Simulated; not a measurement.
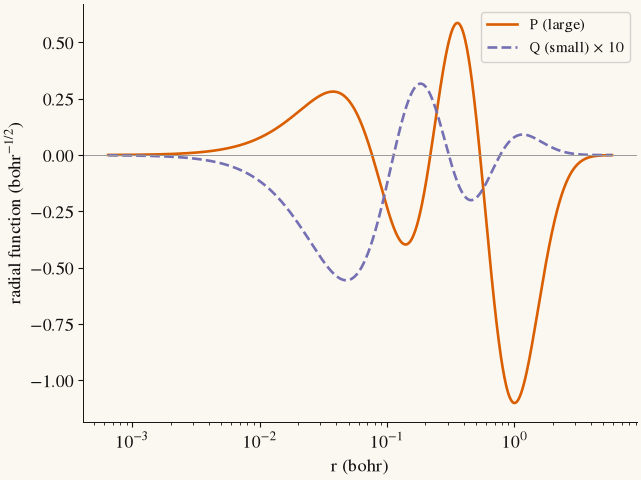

The Pt⁺ ion; electrons: [Xe] 4f14 5d9 (open shells shared over both j by 2j + 1). The calculation used the in-house radial solver at this level: Dirac Kohn-Sham, PBE, spin-unpolarised, spherical densities, finite nucleus.

The plot shows the large and small radial components of one occupied spinor.

> Which spinor (n, l, j) is it?

It is 5p3/2. The spinor has κ = −2: the large component has l = 1 and 3 radial nodes (r = 0.0764, 0.219 and 0.538 bohr), the small one has l = 2. The small component carries 0.039 % of the norm; ⟨r⟩ = 1.14 bohr and the eigenvalue is −60.3 eV. The nodes of P give n − l − 1 and its extent picks the shell; Q has as many nodes as P for κ < 0 and one more for κ > 0.

Timing: the run behind this needed 0.15 s of wall time on one thread (processor not recorded).
